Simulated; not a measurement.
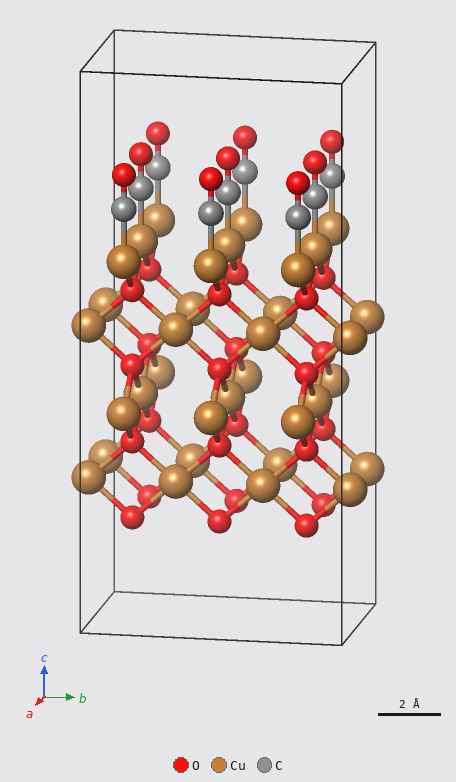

**Figure 1.** The structure (ball-and-stick view of the 2 × 3 repeat of the cell, with the vacuum cut short, seen slightly off an axis). An atom can appear more than once, as a periodic image.

Cu4CO5: single-point calculation (part 1 of 3)

- system: Cu4CO5 (slab, 10 atoms in the cell)
- method: DFT, PBEsol, plane waves, PAW, spin-polarised

The structure derives from an entry of the Crystallography Open Database. Figures and captions count atoms from 1; the log counts them from 0 in places.

Input
```yaml
crystal:
  lattice:
    - [2.8941129443, 0.0, 0.0]
    - [0.01167394, 2.8940893997, 0.0]
    - [0.0, 0.0, 29.0610424606]
  atoms:
    - { symbol: O, position: [0.5000182997, 0.5000980536, 0.2924877871] }
    - { symbol: Cu, position: [0.5001163533, 0.0001163533, 0.3362923432] }
    - { symbol: O, position: [0.5002144069, 0.5001346529, 0.3800968993] }
    - { symbol: Cu, position: [0.0002327065, 0.5002327065, 0.4239014555] }
    - { symbol: O, position: [0.5002389545, 0.5003201369, 0.4676760585] }
    - { symbol: Cu, position: [0.5002936013, 0.0003189185, 0.5115494289] }
    - { symbol: O, position: [0.5003422303, 0.5003216408, 0.5545823739] }
    - { symbol: Cu, position: [0.0003419877, 0.5003450283, 0.5994005586] }
    - { symbol: C, position: [0.0003425774, 0.500372085, 0.6601154568] }
    - { symbol: O, position: [0.0003436811, 0.5003781625, 0.6995818444] }
basis:
  ecutwfc: 420
kpoints:
  mp_grid: { grid: [10, 10, 1] }
hamiltonian:
  xc: pbesol
scf:
  occupations: { method: gaussian, width: 0.1 }
output:
  forces: true
  eigenvalues: true
efield:
  axis: 3
  dipole_correction: true
  ramp_width: 0.04
magnetization:
  spin_polarized: true
```

Run on 2 threads of AMD EPYC (Zen 5), 32 GiB of memory available, shared host.

Command:
```bash
dft run input.yaml --threads 2 --pin off --max-ram 5120MiB --backend cpu --events-out ev --progress --plain --runs-dir out
```

What the program printed
```
band count auto-derived: 67 (N_el = 110.0; filled up to band 55; 66 by the electrons, moments and atoms)
Engine: dft, x86_64-unknown-linux-gnu
Pseudopotentials: kind: paw
Pseudopotential: O, paw, valence charge 6, recommended cutoff 420 eV (normal), O.paw
Pseudopotential: Cu, paw, valence charge 19, recommended cutoff 420 eV (normal), Cu.paw
Pseudopotential: C, paw, valence charge 4, recommended cutoff 420 eV (normal), C.paw
Functional definition: PBEsol
  exchange = pbesol_x
  correlation = pbesol_c
Crystal: 10 atoms, lattice volume = 243.410 Å³
Basis set: ecut = 420 eV, 4741 PW (Γ), exchange–correlation on 40×40×400 points (8 copies of the dense FFT grid, shifted against one another)
Bands: 67, of which v1, the nominal top of the filled ones, is band 55 counted from 1 (54 counted from 0)
Symmetry: 1 space group operations
Space group: P1 (ITA 1), of the structure as read, at distance tolerance 6.2e-5 Å
k-points: 52 of 100 (time reversal used)
Non-local potential: O, projectors of the file, l = 0: 2, l = 1: 2, l = 2: 1
Non-local potential: Cu, projectors of the file, l = 0: 3, l = 1: 2, l = 2: 3, l = 3: 1
Non-local potential: C, projectors of the file, l = 0: 2, l = 1: 2, l = 2: 1
PAW form: soft (Blöchl's): semilocal exchange-correlation on the pseudo side does not see the compensation charge
PAW frozen core: O, regenerated for the run's functional, and the local potential with it (the file was generated under x = pbe(κ = 0.804, μ = 0.2195149727645171), c = pbe(β = 0.06672455060314922))
PAW frozen core: Cu, regenerated for the run's functional, and the local potential with it (the file was generated under x = pbe(κ = 0.804, μ = 0.2195149727645171), c = pbe(β = 0.06672455060314922))
PAW frozen core: C, regenerated for the run's functional, and the local potential with it (the file was generated under x = pbe(κ = 0.804, μ = 0.2195149727645171), c = pbe(β = 0.06672455060314922))
PAW one-centre angular grid: O, 110 points (default); XC on 64 Gauss nodes
PAW one-centre angular grid: Cu, 590 points (default); XC on 64 Gauss nodes
PAW one-centre angular grid: C, 110 points (default); XC on 64 Gauss nodes
Initial density: superposition of atomic densities (neutral atoms: chi_scale 0, normalization atom)
Initial wavefunctions: pseudopotential atomic-orbital guess
Functional: x = pbesol(κ = 0.804, μ = 0.12345679012345678), c = pbesol(β = 0.046)
```

Timing: the run behind this (10 atoms in its input) took 64 s on 2 threads of AMD EPYC 9R45 (Zen 5). The machine was shared with other jobs. The program was a development build.
